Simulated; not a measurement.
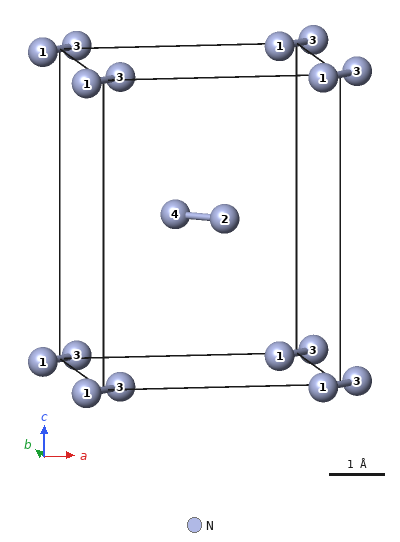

**Figure 1.** The structure (ball-and-stick view of the cell of the calculation, seen slightly off an axis; atoms are numbered from 1 in the order of the input). An atom can appear more than once, as a periodic image. Near neighbours in the periodic cell (some may lie outside the picture): N has 1 N at 1.10 Å.

# Run report: N, single-point calculation

- system: N (P4₂/mnm, 4 atoms in the cell)
- method: DFT, PBEsol, PAW with the program's default frozen-core files, scalar-relativistic; levels and slopes about the band extrema at the converged density, no spin polarisation

The structure derives from a Materials Project entry. It belongs to a series of runs on one base structure; here: PAW files in place of LAPW. Figures and captions count atoms from 1; the log counts them from 0 in places.

What the program printed:
```
basis.xc_grid: this run sums the functional at the earlier run's level, 2; the deck as this run reads it gives 1
Engine: dft, aarch64-unknown-linux-gnu
Pseudopotentials: kind: paw
Pseudopotential: N, paw, valence charge 5, recommended cutoff 420 eV (normal), N.paw
Functional definition: PBEsol
  exchange = pbesol_x
  correlation = pbesol_c
Crystal: 4 atoms, lattice volume = 113.011 Å³
Basis set: ecut = 420 eV, 2219 PW (Γ), exchange–correlation on 60×60×80 points (8 copies of the dense FFT grid, shifted against one another)
Bands: 14, of which v1, the nominal top of the filled ones, is band 10 counted from 1 (9 counted from 0)
Symmetry: 16 space group operations
Space group: P42/mnm (ITA 136), of the structure as read, at distance tolerance 4.8e-5 Å
k-points: 30 of 144
Non-local potential: N, projectors of the file, l = 0: 2, l = 1: 2, l = 2: 1
PAW form: soft (Blöchl's): semilocal exchange-correlation on the pseudo side does not see the compensation charge
PAW frozen core: N, regenerated for the run's functional, and the local potential with it (the file was generated under x = pbe(κ = 0.804, μ = 0.2195149727645171), c = pbe(β = 0.06672455060314922))
PAW one-centre angular grid: N, 110 points (default); XC on 64 Gauss nodes
Initial density: read from a saved state, or passed on in memory by an earlier SCF of this step, an earlier step, the calling program or the single point that the run made first
Stability of the state it starts from, as read at its close in the unpolarized treatment: not read negative (Ritz values of 1 − χ₀K, real part plus size of imaginary part, from 0.98 to 1.0, by its mixing steps under the symmetry group of the SCF that read it)
Initial wavefunctions: pseudopotential atomic-orbital guess
Functional: x = pbesol(κ = 0.804, μ = 0.12345679012345678), c = pbesol(β = 0.046)
NSCF: frozen V_eff on 30 k-points
SCF 1: post-processed at a frozen density
  greatest PAW one-centre occupation: 0.855 electrons in one spin orbital (limit 2), on the N atom at site 3 (counted from 0), in its partial waves of l = 0
NSCF: frozen V_eff on 44 k-points
post-processed at a frozen density (a non-self-consistent diagonalisation pass)
Frozen density: held to its close (this run's Kohn–Sham map moves it by 1.001 times the closing residual that it is held to, a close tighter than 2.5e-8 e/Å³ being held as that figure; up to 4 times is held)
Free energy (F): -1513.925614 eV
Harris-Foulkes:  -1513.925614 eV  (|F-HF|=4.77e-12)
Internal energy: -1513.925614 eV  (E = F + TS)
E sigma→0 (E₀):  -1513.925614 eV
Fermi energy:    -6.529026 eV
--- Per-component energies (eV) ---
  E_band       = -229.475947
  E_kinetic    = 500.091482
  E_local      = -1625.972889  (includes V_loc(G=0)·N_el)
  E_nonlocal   = 192.737190
  E_hartree    = 534.617233
  E_xc         = -226.581741
  E_vxc        = -288.037268  (∫ρ·V_xc dr)
  E_paw        = -490.379008  (= ΣΔE_a)
  E_vpaw       = -77.529207  (= ΣTr[D̂ρ^β])
  E_aug_tail   = 0.000338  (compensation charges beyond the density's cutoff)
  E_ewald      = -398.550614
  E_core_change = 0.112395  (= ΣΔE_core)
  E_smearing   = -0.000000  (= −TS)
  E_closure    = -0.000000  (closes the sum)
  Σ components = -1513.925614   (vs F -1513.925614, Δ=0.00e0)
--- Band table (eV; the first three rows and the last of 30) ---
  k-point 0: bands = ["-24.6155", "-24.5895", "-9.7952", "-9.7952", "-8.2877", "-7.9895", "-7.9895", "-7.9296", "-7.1164", "-6.6189", "0.8504", "1.4741", "1.7109", "1.7109"]
  k-point 1: bands = ["-24.6117", "-24.5935", "-9.7936", "-9.7936", "-8.2577", "-8.0179", "-7.9920", "-7.9920", "-7.0079", "-6.6698", "0.9355", "1.3763", "1.7041", "1.7041"]
  k-point 2: bands = ["-24.6026", "-24.6026", "-9.7919", "-9.7919", "-8.1626", "-8.1626", "-7.9944", "-7.9944", "-6.8142", "-6.8142", "1.1494", "1.1494", "1.6971", "1.6971"]
  k-point 29: bands = ["-24.5934", "-24.5934", "-9.9908", "-9.9908", "-8.1892", "-8.1892", "-8.0812", "-8.0812", "-6.5290", "-6.5290", "1.4140", "1.4140", "2.0723", "2.0723"]
```

The run was set up as follows.

Input:
```yaml
crystal:
  lattice:
    - [4.43182700016, 0.0, 0.0]
    - [0.0, 4.43182700016, 0.0]
    - [0.0, 0.0, 5.75382512993]
  atoms:
    - { symbol: "N", position: [0.912263284148, 0.912263284148, 0.0] }
    - { symbol: "N", position: [0.587736715852, 0.412263284148, 0.5] }
    - { symbol: "N", position: [0.087736715852, 0.087736715852, 0.0] }
    - { symbol: "N", position: [0.412263284148, 0.587736715852, 0.5] }
kpoints:
  mp_grid: { grid: [6, 6, 4] }
scf:
  occupations: { method: fixed }
hamiltonian:
  xc: pbesol
  pseudopotentials: { kind: paw }
output:
  eigenstates:
    kpoints:
      - [0.0, 0.0, 0.0]
      - [0.003526736, 0.0, 0.0]
      - [0.007053472, 0.0, 0.0]
      - [0.014106943, 0.0, 0.0]
      - [0.0, 0.003526736, 0.0]
      - [0.0, 0.007053472, 0.0]
      - [0.0, 0.014106943, 0.0]
      - [0.0, 0.0, 0.004578749]
      - [0.0, 0.0, 0.009157497]
      - [0.0, 0.0, 0.018314994]
      - [0.002493779, 0.002493779, 0.0]
      - [0.004987558, 0.004987558, 0.0]
      - [0.009975115, 0.009975115, 0.0]
      - [0.002493779, 0.0, 0.003237664]
      - [0.004987558, 0.0, 0.006475328]
      - [0.009975115, 0.0, 0.012950657]
      - [0.002036162, 0.002036162, 0.002643542]
      - [0.004072324, 0.004072324, 0.005287083]
      - [0.008144648, 0.008144648, 0.010574167]
      - [0.001439784, 0.001439784, -0.003738533]
      - [0.002879568, 0.002879568, -0.007477065]
      - [0.005759136, 0.005759136, -0.01495413]
      - [-0.5, -0.5, -0.5]
      - [-0.496473264, -0.5, -0.5]
      - [-0.492946528, -0.5, -0.5]
      - [-0.485893057, -0.5, -0.5]
      - [-0.5, -0.496473264, -0.5]
      - [-0.5, -0.492946528, -0.5]
      - [-0.5, -0.485893057, -0.5]
      - [-0.5, -0.5, -0.495421251]
      - [-0.5, -0.5, -0.490842503]
      - [-0.5, -0.5, -0.481685006]
      - [-0.497506221, -0.497506221, -0.5]
      - [-0.495012442, -0.495012442, -0.5]
      - [-0.490024885, -0.490024885, -0.5]
      - [-0.497506221, -0.5, -0.496762336]
      - [-0.495012442, -0.5, -0.493524672]
      - [-0.490024885, -0.5, -0.487049343]
      - [-0.497963838, -0.497963838, -0.497356458]
      - [-0.495927676, -0.495927676, -0.494712917]
      - [-0.491855352, -0.491855352, -0.489425833]
      - [-0.498560216, -0.498560216, -0.503738533]
      - [-0.497120432, -0.497120432, -0.507477065]
      - [-0.494240864, -0.494240864, -0.51495413]
    de_dk: true
    e_range: [-3, 10.37946730063]
checkpoint:
  read: ck
  post_process_only: true
```

Launch command:
```bash
dft run input.yaml --threads 2 --pin off --max-ram 6144MiB --backend cpu --events-out ev --progress --plain --runs-dir out
```

Key numbers:

```tsv
quantity	value
outcome	converged
space group (tolerance 0.01 Å)	P4₂/mnm (136)
electrons treated	20
free energy	−1513.9256 eV
Fermi energy	−6.529 eV
gap on the k-point mesh	7.38 eV
hardware	2 threads of Arm Neoverse V1, 24 GiB of memory available, shared host
wall time	2.1 s (CPU time 4 s)
peak memory	0.27 GiB
```
